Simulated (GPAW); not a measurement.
# Electron bands of SnTe

SnTe in the cubic space group Fm3̄m; a = 6.302 Å. These bands were taken from a PBE calculation by GPAW (a plane-wave cutoff of 450 eV). Dots are the computed points. Zero is the top of the valence band.

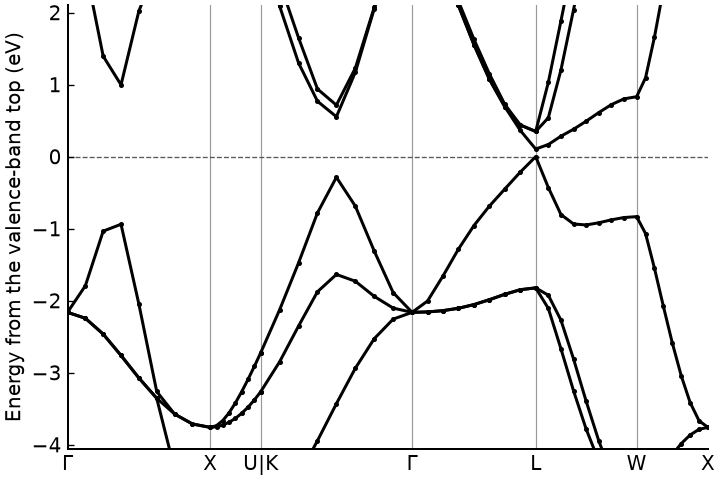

Both band edges lie at L on this path. The smallest gap on the path, 0.11 eV, is a vertical one to within 0.01 eV. The run leaves out spin–orbit coupling, which for Te and Sn splits and shifts bands noticeably.

| point | highest filled (eV) | lowest empty (eV) | difference (eV) |
| --- | --- | --- | --- |
| Γ | −2.16 | 3.33 | 5.50 |
| X | −3.76 | 2.17 | 5.93 |
| U | −2.72 | 3.01 | 5.73 |
| K | −2.72 | 3.01 | 5.73 |
| L | 0.00 | 0.11 | 0.11 |
| W | −0.83 | 0.83 | 1.67 |

Some of these levels lie outside the frame of the plot.

Wall times in the study that this comes from, which may hold more runs than are used here (GPAW, PBE, SnTe, 2 atoms, cutoff 450 eV), all on 4 MPI ranks of AMD EPYC 9R45 (Zen 5), shared host:

| run | k-mesh | wall time |
| --- | --- | --- |
| SCF | 6×6×6 | 3.6 s |
| bands | – | 4.6 s |

Each time is that of one step. Some steps read the files of earlier runs, which need not all be listed here.
